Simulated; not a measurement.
# BN: second-harmonic generation and kin

Aim: the second-order susceptibility of BN, which has no centre of inversion. The cell comes from an older database entry, whose edges can differ from later determinations, mostly by under a per cent.

Program: an electronic-structure code. Level of theory: DFT, PBE, plane-wave PAW, default files, scalar-relativistic, independent-particle optical response without local fields. Results are calculated unless marked as measured.

The database entry behind the starting cell has ideal inner coordinates that were not refined, so it need not match the best structure at ambient conditions.

### Step 1. Set-up

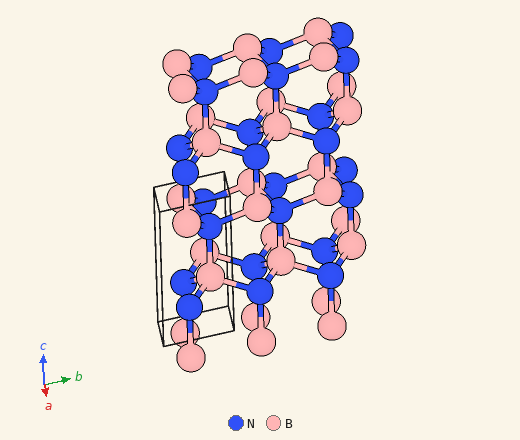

The cell as given, slightly off an axis (nitrogen blue, boron pink). 2×3×2 cells are drawn. Some periodic images of atoms are drawn too.

### Step 2. Ground state and bands

First the ground state: is it a metal or has it a gap?

This step: DFT, PBE, plane-wave PAW, default files, scalar-relativistic, ground state.

Input file input.yaml:

```yaml
crystal:
  lattice:
    - [2.536, 0.0, 0.0]
    - [-1.268, 2.196240424, 0.0]
    - [0.0, 0.0, 4.199]
  atoms:
    - { symbol: "N", position: [0.3333333333, 0.6666666667, 0.875] }
    - { symbol: "N", position: [0.6666666667, 0.3333333333, 0.375] }
    - { symbol: B, position: [0.3333333333, 0.6666666667, 0.5] }
    - { symbol: B, position: [0.6666666667, 0.3333333333, 0.0] }
kpoints:
  mp_grid: { grid: [10, 10, 5] }
  band_path:
    path:
      - [[0.0, 0.0, 0.0], [0.5, 0.0, 0.0], [0.33333333, 0.33333333, 0.0], [0.0, 0.0, 0.0], [0.0, 0.0, 0.5], [0.5, 0.0, 0.5], [0.33333333, 0.33333333, 0.5], [0.0, 0.0, 0.5]]
      - [[0.5, 0.0, 0.5], [0.5, 0.0, 0.0]]
      - [[0.33333333, 0.33333333, 0.0], [0.33333333, 0.33333333, 0.5]]
    npoints: 6
scf:
  occupations: { method: fermi_dirac, width: 0.05 }
  n_extra_bands: 8
hamiltonian:
  xc: pbe
  pseudopotentials: { kind: paw }
output:
  forces: true
  stress: true
  populations: true
  write_bands: true
  write_density: true
  write_potential: true
  elf: true
  volumetric_format: npy
```

Command:

```sh
> dft run input.yaml --threads 4 --pin off --max-ram 8192MiB --backend cpu --events-out ev --progress --plain --runs-dir out
```

Numbers of over 12 decimals in the logs are rounded to 6 here.

What it wrote:

```text
[...]
Crystal: 4 atoms, lattice volume = 23.387 Å³
Basis set: ecut = 420 eV, 465 PW (Γ), exchange–correlation on 36×36×60 points (8 copies of the dense FFT grid, shifted against one another)
Bands: 16, of which v1, the nominal top of the filled ones, is band 8 counted from 1 (7 counted from 0)
[...]
Space group: P63mc (ITA 186), of the structure as read, at distance tolerance 2.9e-5 Å
k-points: 42 of 500 (time reversal used)
[...]
preconditioner: auto → none  [insulator: Δε(μ)=5.397 eV  Ē_g=20.199 eV  σ=0.050 eV  W_gap=1.00  n_scr=2 (ndim 8)  ℏωp=30.7 eV  f_vac=0.000  D(μ)=0.00/eV (n_scr^D=0)  ε∞_Penn≈3.3]
[...]
SCF 1 converged in 6 iterations: F = -1084.470725 eV  dr2 = 3.19e-11
[...]
SCF converged after 6 iterations
Free energy (F): -1084.470725 eV
[...]
Fermi energy:    14.175199 eV
[...]
```

The job ended after 0.65 s (4 threads of Intel Xeon Platinum 8488C (Sapphire Rapids), shared host; peak memory 0.44 GiB; 2 s of CPU time).

Read-outs, printed or worked out from the files:

| Property | Result |
| --- | --- |
| free energy | -1084.4707 eV |
| Fermi energy | 14.18 eV |
| gap by band count | 5.415 eV |
| electrons | 16 |
| symmetry operations | 12 |
| pressure | 7.975 GPa |
| gap on the k-mesh | 5.415 eV |
| volume | 23.39 Å³ |
| gap on the path | 5.218 eV |
| least direct gap on the path | 8.361 eV |

There is a gap, 5.22 eV on the path. The cell is left with a pressure of 8.0 GPa and forces up to 0.06 eV/Å, as it stands unrelaxed at this level.

### Step 3. Spectrum

With the density converged, the vertical transitions are summed over the zone.

This step: DFT, PBE, plane-wave PAW, default files, scalar-relativistic, independent-particle optical response without local fields.

input.yaml, the sections that differ from step 2:

```yaml
kpoints:
  mp_grid: { grid: [10, 10, 5] }
scf:
  occupations: { method: fixed }
output:
  optics:
    e_range: [0, 20]
    de: 0.05
    sigma: 0.1
    nscf_kmesh: { grid: [12, 12, 6] }
    bands: { spectra_wanted_up_to: 20 }
# crystal, hamiltonian: as in step 2
```

What it wrote:

```text
[...]
Crystal: 4 atoms, lattice volume = 23.387 Å³
Basis set: ecut = 420 eV, 465 PW (Γ)
Bands: 12, of which v1, the nominal top of the filled ones, is band 8 counted from 1 (7 counted from 0)
Symmetry: 12 space group operations
[...]
k-points: 42 of 500 (time reversal used)
[...]
SCF iter   1: F=—  HF=-1084.470335 eV  |F-HF|=—  |Δ(HF+E_count)|=         —  Δρ=2.99e-3  dr2=1.07e-3  ethr=1.77e-3  ⟨swp⟩=4.7  Hψ=2399  notcnv=0  defer=66
[...]
SCF iter   7: F=-1084.470713 eV  HF=-1084.470713 eV  |F-HF|=2.27e-12  |Δ(HF+E_count)|=  5.10e-10  Δρ=9.50e-8  dr2=8.35e-13  ethr=1.00e-12  ⟨swp⟩=4.5  Hψ=2018  notcnv=0
SCF 1 converged in 7 iterations: F = -1084.470713 eV  dr2 = 8.35e-13
[...]
NSCF: frozen V_eff on 76 k-points
output.optics: what the bands over the 24 summed would add to eps1, eps2 and the energy-loss function is held between a lower and an upper bound (5 Lanczos steps). eps1, eps2 and their loss function (loss_summed_bands) are given on every row as the summed bands alone make them. Along an axis, on a row where the two bounds hold the loss function to about 1 % of the greater of itself and 0.5 % of |1/eps|, its cell (loss_completed) is given, with the completed eps1 and eps2 that it is formed of (a cell that is left empty reads nan in the table and null in the record). The two bounds hold it so along every axis on all 401 rows up to 20.000 eV. [rest of the remark cut]
SCF converged after 7 iterations
Free energy (F): -1084.470713 eV
[...]
Internal energy: -1084.470713 eV  (E = F + TS)
E sigma→0 (E₀):  -1084.470713 eV
Fermi energy:    11.493935 eV
[...]
--- Band table (eV; the first three rows and the last of 42) ---
  k-point 0: bands = [... 4 lower, 9.3605, 11.2472, 11.4939, 11.4939, 19.9482, 19.9482, 20.1246, 21.1760]
  k-point 1: bands = [... 4 lower, 9.5296, 9.9835, 11.2437, 11.2437, 20.2336, 20.2336, 20.6221, 21.1647]
  k-point 2: bands = [... 4 lower, 9.9999, 9.9999, 10.6480, 10.6480, 21.0033, 21.0033, 21.0458, 21.1359]
  k-point 41: bands = [... 4 lower, 3.6678, 4.5924, 8.0062, 8.4367, 20.1619, 20.8298, 21.6311, 23.2233]
```

Wall time 15 s (4 threads); peak memory 0.75 GiB; 58 s of CPU time.

The column dr2 measures how far the density is from self-consistency, as an energy; F and HF (Harris–Foulkes) agree once it is small.

Numbers from this step:

* electronic dielectric constant ε∞, mean over x, y and z (by symmetry where fewer were run): 4.708
* absorption onset, first axis (α over 10⁴ cm⁻¹, or the direct gap if that lies higher): 8.508 eV
* main peak of Im epsilon, first axis: 10.77 eV
* least direct gap on the mesh: 8.361 eV
* bands summed: 24
* spectra valid up to: 28.23 eV
* program's estimate of the k-sum error in Im epsilon: 0.04 %
* electrons in the f-sum: 12.79

The Im ε has structure finer than the step of the table below, so its rows give means over 1 eV, whole bins alone (the curve runs from 0 to 20 eV). Peaks (eV: height): E ∥ x or y 10.8: 18.6; E ∥ z 10.7: 15.6, 13.6: 10.0.

Table of Im ε by photon energy; means over each step:

```tsv
photon energy (eV)	E ∥ x or y	E ∥ z
7	0	0
8	0.00456	0.0169
9	0.680	2.71
10	5.07	10.2
11	14.9	13.7
12	12.3	8.60
13	8.11	8.39
14	8.08	8.20
15	5.83	5.17
16	3.91	3.75
17	2.96	2.49
18	2.11	1.67
19	1.79	1.44
```

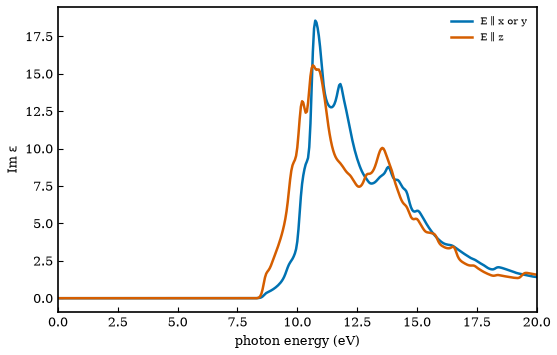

Im ε against photon energy.

### Step 4. Second-order susceptibility

Perturbation theory gives the static χ(2) as a third derivative of the energy, with local fields and without empty bands; it vanishes with a centre of inversion.

This step: DFT, PBE, plane-wave PAW, default files, scalar-relativistic, static second-order response by perturbation theory.

input.yaml: that of step 3 with these lines changed.

```diff
@@ -17,8 +17,3 @@
   pseudopotentials: { kind: paw }
-output:
-  optics:
-    e_range: [0, 20]
-    de: 0.05
-    sigma: 0.1
-    nscf_kmesh: { grid: [12, 12, 6] }
-    bands: { spectra_wanted_up_to: 20 }
+dielectric:
+  raman: true
```

What it wrote:

```text
[...]
Crystal: 4 atoms, lattice volume = 23.387 Å³
Basis set: ecut = 420 eV, 465 PW (Γ), exchange–correlation on 36×36×60 points (8 copies of the dense FFT grid, shifted against one another)
Bands: 12, of which v1, the nominal top of the filled ones, is band 8 counted from 1 (7 counted from 0)
[...]
k-points: 141 of 500 (irreducible under 2 space group operations, time reversal used)
[...]
SCF 1 converged in 7 iterations: F = -1084.470725 eV  dr2 = 7.30e-13
[...]
DFPT response loops at Γ: preconditioner auto → none (the input reference at scf.mixing.eps_inf says where Resta's filter doesn't serve); β = 0.50; Broyden in place of MSR1
[...]
Bands: 9, of which v1, the nominal top of the filled ones, is band 8 counted from 1 (7 counted from 0)
k-points: 224 of 1568 (irreducible under 4 space group operations, time reversal used)
[...]
SCF 1 converged in 5 iterations: F = -1084.476072 eV  dr2 = 4.00e-11
[...]
SCF converged after 7 iterations
Free energy (F): -1084.470725 eV
[...]
Fermi energy:    11.493933 eV
[...]
ε∞ (high-frequency dielectric tensor):
[...]
solved inside a basis spanned on kpoints, on 14×14×8 k-points: ε∞ is read to err by 1.2e-2, Z* by 7.4e-3 e (field_mesh: kpoints solves on kpoints); Z* is corrected for what the basis lacks
[...]
```

Wall time 62 s (4 threads); peak memory 1.5 GiB; 3.9 min of CPU time.

This step gave:

| Item | Value |
| --- | --- |
| largest chi(2) component at low energy | 5.398 pm/V |

Static second-order susceptibility; symmetry ties some of these components together. Chi2, by row:

```tsv
component	χ(2) (pm/V)	d (pm/V)
xxz	-2.75	-1.38
yyz	-2.75	-1.38
zzz	5.4	2.7
```

### Step 5. Outcome

| Quantity | Value |
| --- | --- |
| gap on the path | 5.22 eV |
| least direct gap on the path | 8.36 eV |
| electronic dielectric constant ε∞, mean over x, y and z (by symmetry where fewer were run) (independent particles) | 4.71 |
| absorption onset, first axis (α over 10⁴ cm⁻¹, or the direct gap if that lies higher) | 8.51 eV |
| main peak of Im epsilon, first axis | 10.8 eV |
| largest chi(2) component at low energy (second-order susceptibility) | 5.40 pm/V |

The largest component at low energy is 5.40 pm/V. In the base spectrum excitons and phonon-assisted transitions are missing, and so are local fields; PBE gaps are as a rule too small, which pulls the onset down and ε∞ up. In the base run ε includes the program's bounded estimate of what the bands above those summed add.

[Logs are printed without paths, hosts, clocks, repeated set-up lines and the standing remarks that a program may print on its own settings, such as how far it seeks lower states.]

[Hosts, paths, dates, database ids (printed as entryN), source tags and the programs' standing remarks are cut or masked in the printed files.]
